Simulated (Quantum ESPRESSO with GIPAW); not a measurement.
# ¹³C powder pattern of Li₂CO₃ at rest

Li₂CO₃ in the monoclinic space group C2/c. The magnetic shielding tensors come from a GIPAW calculation (PBEsol, Quantum ESPRESSO), after the atoms had been relaxed in the given cell. Shifts (zero: tetramethylsilane) follow from the shieldings by a line fitted to 4 measured values of other solids, which scatter about it by 0.8 ppm. The plot shows what the C site would give in a powder that doesn't spin, from the shielding tensor alone; couplings to other nuclei are left out, and 2.0 ppm of broadening is added.

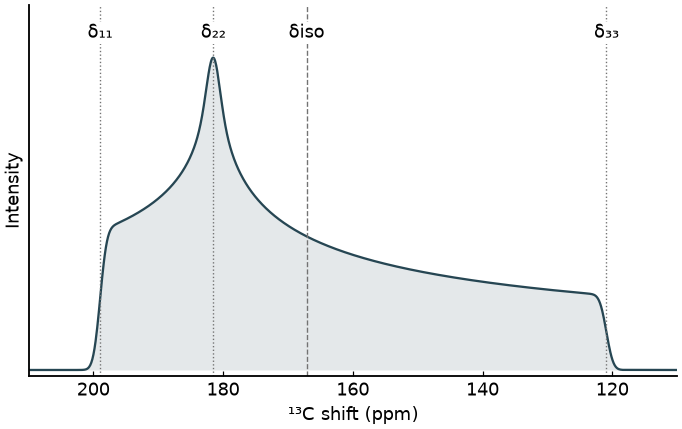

Each C atom has three O at 1.28 to 1.30 Å. The pattern's two ends give δ₁₁ = 199.0 ppm and δ₃₃ = 120.9 ppm, its peak δ₂₂ = 181.5 ppm. The span is 78.1 ppm. Fast spinning at the magic angle would gather all this into one line at the mean, 167.1 ppm. The most shielded direction (δ₃₃) stands at right angles to the plane of the three O neighbours.

Wall times in the study that this comes from, which may hold more runs than are used here (PBEsol, Li2CO3, 12 atoms, k-mesh 4×4×3, cutoff 55 Ry), all on 4 MPI ranks of Arm Neoverse V1, shared host:

| program | run | wall time |
| --- | --- | --- |
| Quantum ESPRESSO's pw.x | SCF | 97 s |
| Quantum ESPRESSO's gipaw.x | NMR shieldings | 15 min |

Each time is that of one step. Some steps read the files of earlier runs, which need not all be listed here.

[This study's Quantum ESPRESSO runs used a patched development version (8.0dev).]
